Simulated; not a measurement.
## Run report: TiSi, geometry relaxation

System: TiSi (Fm-3m, 2 atoms in the cell).
Method: DFT PBE, scalar-relativistic, plane waves, PAW, no spin polarisation.

The structure was made by swapping elements on the sites of another compound; it need not be a known phase. It belongs to a series of runs on one base structure; here: C -> Si on all its sites, cell and atoms relaxed. Figures and captions count atoms from 1; the log counts them from 0 in places.

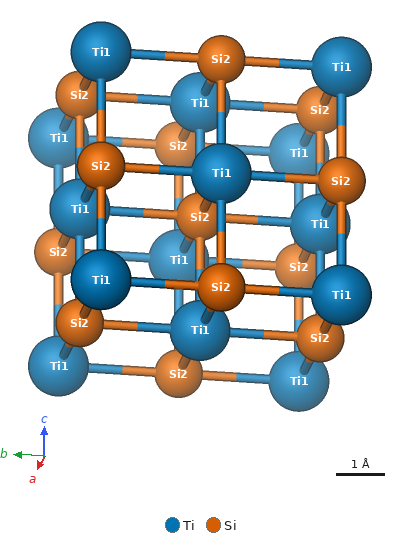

The structure as given in the input (ball-and-stick view of the cell 4 times as large as that of the calculation, set on its symmetry axes, seen at an oblique angle; atoms are numbered from 1 in the order of the input). Near neighbours in the crystal (not all of them lie inside the picture): Ti has 6 Si at 2.54 Å; Si has 6 Ti at 2.54 Å.

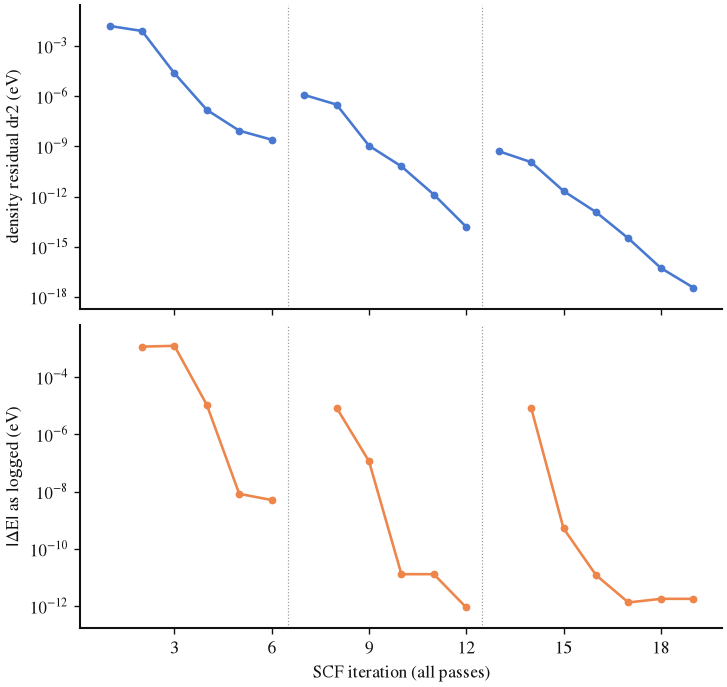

Convergence of the self-consistent field: density residual dr2 and size of the energy change against the SCF iteration. The dotted lines part the SCF passes of the relaxation: geometry steps, rejected trials and re-solves on a re-selected basis. The passes take 6, 6 and 7 iterations.

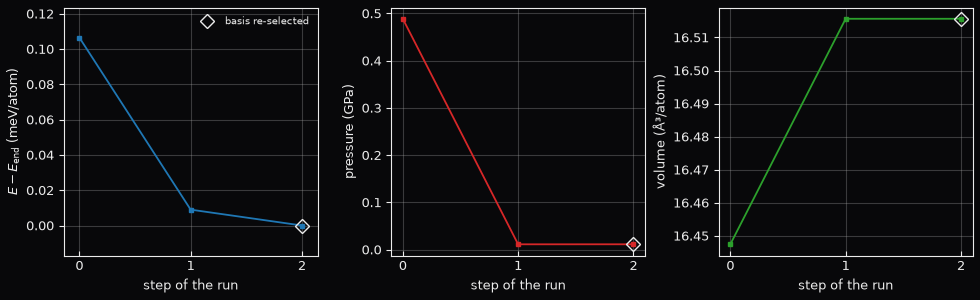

Progress of the relaxation, step by step (the first geometry is step 0 here and step 1 in the log). No atom moves by more than 0.005 Å relative to the cell. Over 1 geometry step the energy falls by 0.1 meV per atom. All forces vanish by symmetry, so only the cell relaxes. Pressure: 0.49 GPa at the start and 0.01 GPa at the end. A last SCF at the same geometry on a re-selected plane-wave basis shifts the energy by next to nothing (0.0 meV per atom).

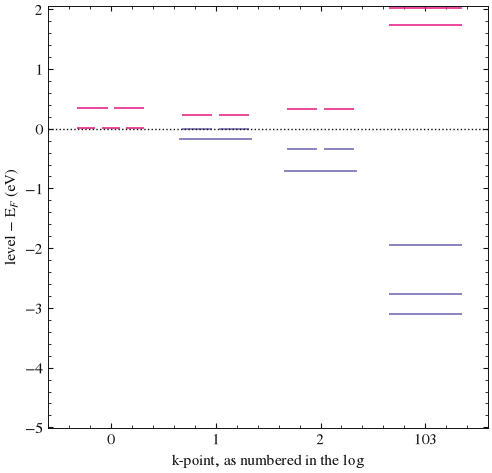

Kohn–Sham levels near the Fermi level (dotted) at the few k-points that the log prints; levels within 0.02 eV of each other stand side by side. The system is metallic on the full mesh.

These pictures come from the run below.

The input:
```yaml
crystal:
  lattice:
    - [0.0, 2.5431149539, 2.5431149539]
    - [2.5431149539, 0.0, 2.5431149539]
    - [2.5431149539, 2.5431149539, 0.0]
  atoms:
    - { symbol: Ti, position: [0.0, 0.0, 0.0] }
    - { symbol: Si, position: [0.5, 0.5, 0.5] }
basis:
  ecutwfc: 420
kpoints:
  mp_grid: { grid: [14, 14, 14] }
hamiltonian:
  xc: pbe
scf:
  occupations: { method: gaussian, width: 0.1 }
output:
  forces: true
  stress: true
  eigenvalues: true
relax:
  adjacent_minimum: "off"
  f_tol: 0.01
  max_steps: 60
  cell: { stress_tol: 0.1 }
```

Run as:
```bash
dft run input.yaml --threads 1 --pin off --max-ram 2560MiB --backend cpu --events-out ev --progress --plain --runs-dir out
```

Log:
```
Engine: dft, aarch64-unknown-linux-gnu
Pseudopotentials: kind: paw
Pseudopotential: Ti, paw, valence charge 12, recommended cutoff 420 eV (normal), Ti.paw
Pseudopotential: Si, paw, valence charge 4, recommended cutoff 420 eV (normal), Si.paw
Functional definition: PBE
  parameter kappa = 0.804
  parameter beta = 0.06672455060314922
  exchange = pbe_x(kappa = kappa, mu = beta*pi^2/3)
  correlation = pbe_c(beta = beta)
Crystal: 2 atoms, lattice volume = 32.895 Å³
Basis set: ecut = 420 eV, 645 PW (Γ), exchange–correlation on 50×50×50 points (8 copies of the dense FFT grid, shifted against one another)
Bands: 12, of which v1, the nominal top of the filled ones, is band 8 counted from 1 (7 counted from 0)
Symmetry: 48 space group operations
Space group: Fm-3m (ITA 225), of the structure as read, at distance tolerance 3.2e-5 Å
k-points: 104 of 2744
Non-local potential: Ti, projectors of the file, l = 0: 3, l = 1: 2, l = 2: 3, l = 3: 1
Non-local potential: Si, projectors of the file, l = 0: 2, l = 1: 2, l = 2: 2
PAW form: soft (Blöchl's): semilocal exchange-correlation on the pseudo side does not see the compensation charge
PAW one-centre angular grid: Ti, 590 points (default); XC on 64 Gauss nodes
PAW one-centre angular grid: Si, 110 points (default); XC on 64 Gauss nodes
Initial density: superposition of atomic densities (neutral atoms: chi_scale 0, normalization atom), corrected by the library's trained network
Initial wavefunctions: pseudopotential atomic-orbital guess
Functional: x = pbe(κ = 0.804, μ = 0.2195149727645171), c = pbe(β = 0.06672455060314922)
SCF iter   1: F=—  HF=-3136.364708 eV  |F-HF|=—  |Δ(HF+E_count)|=         —  Δρ=7.05e-3  dr2=1.60e-2  ethr=1.77e-3  ⟨swp⟩=5.0  Hψ=6738  notcnv=0
preconditioner: auto → none  [metal: Δε(μ)=0.020 eV  Ē_g=5.719 eV  σ=0.100 eV  W_gap=0.11  n_scr=8 (ndim 8)  ℏωp=18.3 eV  f_vac=0.000  D(μ)=0.62/eV (n_scr^D=0)  sad-step TF]
SCF iter   2: F=—  HF=-3136.363549 eV  |F-HF|=—  |Δ(HF+E_count)|=   1.16e-3  Δρ=4.64e-3  dr2=8.00e-3  ethr=9.99e-5  ⟨swp⟩=1.0  Hψ=2080  notcnv=0
SCF iter   3: F=—  HF=-3136.362308 eV  |F-HF|=—  |Δ(HF+E_count)|=   1.24e-3  Δρ=3.63e-4  dr2=2.37e-5  ethr=5.00e-5  ⟨swp⟩=2.2  Hψ=1568  notcnv=0
SCF iter   4: F=—  HF=-3136.362319 eV  |F-HF|=—  |Δ(HF+E_count)|=   1.07e-5  Δρ=2.99e-5  dr2=1.53e-7  ethr=1.48e-7  ⟨swp⟩=2.3  Hψ=1708  notcnv=0
iter 5 did not close the SCF: its close was put off for the readings that it lacked (scf_convergence_deferred on its scf_iter line)
SCF iter   5: F=-3136.362319 eV  HF=-3136.362319 eV  |F-HF|=1.75e-9  |Δ(HF+E_count)|=   8.41e-9  Δρ=6.42e-6  dr2=8.74e-9  ethr=9.54e-10  ⟨swp⟩=2.4  Hψ=1963  notcnv=0
SCF iter   6: F=-3136.362319 eV  HF=-3136.362319 eV  |F-HF|=2.54e-9  |Δ(HF+E_count)|=   5.14e-9  Δρ=2.88e-6  dr2=2.53e-9  ethr=5.46e-11  ⟨swp⟩=1.9  Hψ=3840  notcnv=0
SCF 1 converged in 6 iterations: F = -3136.362319 eV  dr2 = 2.53e-9
  greatest PAW one-centre occupation: 0.999 electrons in one spin orbital (limit 2), on the Ti atom at site 0 (counted from 0), in its partial waves of l = 0
relax step   1: F+E_penalty+E_count = -3136.36231874 eV  Δ(F+E_penalty+E_count) = +0.000e0 eV  max|allowed force component| = 1.019e-30 eV/Å  Δτ_max = 0.0000 Å  P = +0.489 GPa  Ω = 32.895 Å³  (6 SCF iters, dr2 threshold 1.00e-7 eV, accepted)
Crystal: 2 atoms, lattice volume = 33.031 Å³
Initial density: handed on by an earlier stage of this run
Initial wavefunctions: those handed on with the density
iter 1 solved again at ethr=1.42e-8 eV; its pass at ethr=3.10e-3 eV (dr2=2.28e-6 eV) is discarded
SCF iter   1: F=—  HF=-3136.362506 eV  |F-HF|=—  |Δ(HF+E_count)|=         —  Δρ=9.36e-5  dr2=1.20e-6  ethr=1.42e-8  ⟨swp⟩=2.0  Hψ=8184  notcnv=0
preconditioner: auto → none  [metal: Δε(μ)=0.011 eV  Ē_g=5.664 eV  σ=0.100 eV  W_gap=0.06  n_scr=8 (ndim 8)  ℏωp=18.3 eV  f_vac=0.000  D(μ)=0.63/eV (n_scr^D=0)]
SCF iter   2: F=—  HF=-3136.362514 eV  |F-HF|=—  |Δ(HF+E_count)|=   8.55e-6  Δρ=4.83e-5  dr2=3.19e-7  ethr=7.52e-9  ⟨swp⟩=1.4  Hψ=1414  notcnv=0
iter 3 did not close the SCF: its close was put off for the readings that it lacked (scf_convergence_deferred on its scf_iter line)
SCF iter   3: F=-3136.362514 eV  HF=-3136.362514 eV  |F-HF|=1.04e-9  |Δ(HF+E_count)|=   1.16e-7  Δρ=2.34e-6  dr2=1.10e-9  ethr=1.99e-9  ⟨swp⟩=2.0  Hψ=1667  notcnv=0
iter 4 did not close the SCF: its close was put off for the readings that it lacked (scf_convergence_deferred on its scf_iter line)
SCF iter   4: F=-3136.362514 eV  HF=-3136.362514 eV  |F-HF|=5.46e-12  |Δ(HF+E_count)|=  1.32e-11  Δρ=7.67e-7  dr2=6.45e-11  ethr=6.88e-12  ⟨swp⟩=2.1  Hψ=2000  notcnv=0
iter 5 did not close the SCF: its close was put off for the readings that it lacked (scf_convergence_deferred on its scf_iter line)
SCF iter   5: F=-3136.362514 eV  HF=-3136.362514 eV  |F-HF|=4.55e-13  |Δ(HF+E_count)|=  1.32e-11  Δρ=1.13e-7  dr2=1.32e-12  ethr=1.00e-12  ⟨swp⟩=1.0  Hψ=1265  notcnv=0
SCF iter   6: F=-3136.362514 eV  HF=-3136.362514 eV  |F-HF|=4.55e-13  |Δ(HF+E_count)|=  9.09e-13  Δρ=1.02e-8  dr2=1.55e-14  ethr=1.00e-12  ⟨swp⟩=1.0  Hψ=2912  notcnv=0
SCF 2 converged in 6 iterations: F = -3136.362514 eV  dr2 = 1.55e-14
relax step   2: F+E_penalty+E_count = -3136.36251437 eV  Δ(F+E_penalty+E_count) = -1.956e-4 eV  max|allowed force component| = 2.498e-30 eV/Å  Δτ_max = 0.0000 Å  P = +0.011 GPa  Ω = 33.031 Å³  energy of the carried Pulay correction = -1.658e-5 eV  (6 SCF iters, dr2 threshold 2.00e-7 eV, accepted)
Initial wavefunctions: pseudopotential atomic-orbital guess (no wavefunctions were taken with the density)
iter 1 solved again at ethr=9.50e-9 eV; its pass at ethr=3.10e-3 eV (dr2=1.52e-6 eV) is discarded
SCF iter   1: F=—  HF=-3136.362523 eV  |F-HF|=—  |Δ(HF+E_count)|=         —  Δρ=3.60e-6  dr2=5.20e-10  ethr=9.50e-9  ⟨swp⟩=3.0  Hψ=10598  notcnv=0
SCF iter   2: F=—  HF=-3136.362532 eV  |F-HF|=—  |Δ(HF+E_count)|=   8.46e-6  Δρ=1.73e-6  dr2=1.15e-10  ethr=3.25e-12  ⟨swp⟩=2.2  Hψ=2125  notcnv=0
iter 3 did not close the SCF: its close was put off for the readings that it lacked (scf_convergence_deferred on its scf_iter line)
SCF iter   3: F=-3136.362532 eV  HF=-3136.362532 eV  |F-HF|=1.18e-11  |Δ(HF+E_count)|=  5.23e-10  Δρ=2.31e-7  dr2=2.16e-12  ethr=1.00e-12  ⟨swp⟩=2.1  Hψ=1971  notcnv=0
iter 4 did not close the SCF: its close was put off for the readings that it lacked (scf_convergence_deferred on its scf_iter line)
SCF iter   4: F=-3136.362532 eV  HF=-3136.362532 eV  |F-HF|=4.55e-13  |Δ(HF+E_count)|=  1.23e-11  Δρ=2.91e-8  dr2=1.19e-13  ethr=1.00e-12  ⟨swp⟩=1.0  Hψ=1248  notcnv=0
iter 5 did not close the SCF: its close was put off for the readings that it lacked (scf_convergence_deferred on its scf_iter line)
SCF iter   5: F=-3136.362532 eV  HF=-3136.362532 eV  |F-HF|=1.82e-12  |Δ(HF+E_count)|=  1.36e-12  Δρ=6.12e-9  dr2=3.18e-15  ethr=1.00e-12  ⟨swp⟩=1.0  Hψ=1248  notcnv=0
iter 6 did not close the SCF: its close was put off for the readings that it lacked (scf_convergence_deferred on its scf_iter line)
SCF iter   6: F=-3136.362532 eV  HF=-3136.362532 eV  |F-HF|=1.36e-12  |Δ(HF+E_count)|=  1.82e-12  Δρ=8.27e-10  dr2=5.39e-17  ethr=1.00e-12  ⟨swp⟩=1.0  Hψ=1248  notcnv=0
SCF iter   7: F=-3136.362532 eV  HF=-3136.362532 eV  |F-HF|=9.09e-13  |Δ(HF+E_count)|=  1.82e-12  Δρ=1.15e-10  dr2=3.64e-18  ethr=1.00e-12  ⟨swp⟩=1.0  Hψ=2912  notcnv=0
SCF 3 converged in 7 iterations: F = -3136.362532 eV  dr2 = 3.64e-18
relax step   3: F+E_penalty+E_count = -3136.36253178 eV  Δ(F+E_penalty+E_count) = -1.740e-5 eV  max|allowed force component| = 2.498e-30 eV/Å  Δτ_max = 0.0000 Å  P = +0.011 GPa  Ω = 33.031 Å³  stress off target by 1.13e-2 GPa  SCF on the basis re-selected at this cell (its energy is not comparable with the rows above)  (7 SCF iters)
basis re-selected at this cell: Δ(F+E_penalty+E_count) = -1.740e-5 eV, ΔP = +0.000 GPa vs the last step (what re-selecting the basis moved, of the pressure what is left beyond the Pulay correction that the steps carried, after the strain that the cell walked since its last selection, with what the two solves' SCF thresholds leave and, on support functions, any second-order correction that the steps lacked; it is no measure of the basis error at this ecutwfc). This SCF's stress stands 1.13e-2 GPa from its target on what of the cell is left free (relax.cell.stress_tol is 1.00e-1 GPa) and its largest allowed force component is 2.50e-30 eV/Å (relax.f_tol is 1.00e-2 eV/Å): within both
SCF converged after 7 iterations
Free energy (F): -3136.362532 eV
Harris-Foulkes:  -3136.362532 eV  (|F-HF|=9.09e-13)
Internal energy: -3136.359383 eV  (E = F + TS)
E sigma→0 (E₀):  -3136.360957 eV
Entropy (-TS):   -0.003149 eV (-1.575 meV/atom)
Fermi energy:    11.107380 eV
--- Per-component energies (eV) ---
  E_band       = -163.020187
  E_kinetic    = 313.784570
  E_local      = -1003.919820  (includes V_loc(G=0)·N_el)
  E_nonlocal   = 34.985267
  E_hartree    = 417.843326
  E_xc         = -153.661223
  E_vxc        = -169.998424  (∫ρ·V_xc dr)
  E_paw        = -1560.522982  (= ΣΔE_a)
  E_vpaw       = -173.558574  (= ΣTr[D̂ρ^β])
  E_aug_tail   = 0.000142  (compensation charges beyond the density's cutoff)
  E_ewald      = -1184.868664
  E_smearing   = -0.003149  (= −TS)
  E_closure    = -0.000000  (closes the sum)
  Σ components = -3136.362532   (vs F -3136.362532, Δ=0.00e0)
--- Forces (eV/Å), atoms counted from 1 ---
  atom   1  Ti    -0.00000000     0.00000000     0.00000000
  atom   2  Si     0.00000000    -0.00000000     0.00000000
  max |Σ_I F_I| component: 1.84e-30 eV/Å
--- Stress (GPa, compression-positive) ---
        0.011289       0.000000      -0.000000
        0.000000       0.011289      -0.000000
       -0.000000       0.000000       0.011289
  P = ⅓ Tr σ = 0.0113 GPa (0.113 kbar)
--- Band table (eV; the first three rows and the last of 104) ---
  k-point 0: bands = ["-45.7349", "-21.9822", "-21.9822", "-21.9822", "0.9065", "11.1217", "11.1217", "11.1217", "11.4455", "11.4455", "14.3923", "14.3923"]
  k-point 1: bands = ["-45.7345", "-21.9870", "-21.9828", "-21.9828", "0.9957", "10.9413", "11.0990", "11.0990", "11.3436", "11.3436", "14.2205", "14.6449"]
  k-point 2: bands = ["-45.7333", "-22.0007", "-21.9846", "-21.9846", "1.2599", "10.4031", "10.7657", "10.7657", "11.4402", "11.4402", "13.8736", "15.2506"]
  k-point 103: bands = ["-45.7234", "-22.0486", "-22.0371", "-22.0190", "4.2953", "8.0001", "8.3427", "9.1640", "12.8390", "13.1304", "13.1695", "13.2119"]
--- Relaxed structure (2 steps of the walk, 2 accepted, 1 SCFs on fresh bases) ---
  F+E_penalty+E_count = -3136.36253178 eV   max|allowed force component| = 2.498e-30 eV/Å   (the final SCF, on the basis selected at the relaxed cell)
  cell:  # Å, volume = 33.0313 Å³
    - [-2.2929174148030154e-34, 2.5466265098966834, 2.5466265098966834]
    - [2.5466265098966834, -1.1464587074015077e-34, 2.5466265098966834]
    - [2.5466265098966834, 2.5466265098966834, -7.643058049343385e-35]
  atoms:
    - { symbol: Ti, position: [8.874742960862394e-37, -9.860825512069328e-37, -9.860825512069328e-37] }
    - { symbol: Si, position: [0.49999999999999994, 0.49999999999999994, 0.49999999999999994] }
```

Trajectory as extended XYZ (Å, eV, eV/Å), 3 frames, from step=1 to step=3:
```
2
Lattice="0.0000 2.5431 2.5431 2.5431 0.0000 2.5431 2.5431 2.5431 0.0000" Properties=species:S:1:pos:R:3:forces:R:3 step=1 energy=-3136.36232 pressure_GPa=0.49
Ti    0.0000    0.0000    0.0000    0.0000   0.0000   0.0000
Si    2.5431    2.5431    2.5431    0.0000   0.0000   0.0000
2
Lattice="0.0000 2.5466 2.5466 2.5466 0.0000 2.5466 2.5466 2.5466 0.0000" Properties=species:S:1:pos:R:3:forces:R:3 step=2 energy=-3136.36251 pressure_GPa=0.01
Ti    0.0000    0.0000    0.0000    0.0000   0.0000   0.0000
Si    2.5466    2.5466    2.5466    0.0000   0.0000   0.0000
2
Lattice="0.0000 2.5466 2.5466 2.5466 0.0000 2.5466 2.5466 2.5466 0.0000" Properties=species:S:1:pos:R:3:forces:R:3 step=3 energy=-3136.36253 pressure_GPa=0.01
Ti    0.0000    0.0000    0.0000    0.0000   0.0000   0.0000
Si    2.5466    2.5466    2.5466    0.0000   0.0000   0.0000
```

Summary:

```csv
quantity,value
outcome,converged
space group (tolerance 0.01 Å),Fm-3m (225)
electrons treated,16
free energy,−3136.3625 eV
Fermi energy,11.107 eV
gap on the k-point mesh,none (metallic)
pressure,0.01 GPa
final volume,33.03 Å³
largest force (length of the vector) at the end,under 0.001 eV/Å
final cell,"a = 3.601 Å, b = 3.601 Å, c = 3.601 Å, α = 60.00°, β = 60.00°, γ = 60.00°"
hardware,"1 thread of Arm Neoverse V2, 24 GiB of memory available, shared host"
wall time,6 s
peak memory,0.34 GiB
```
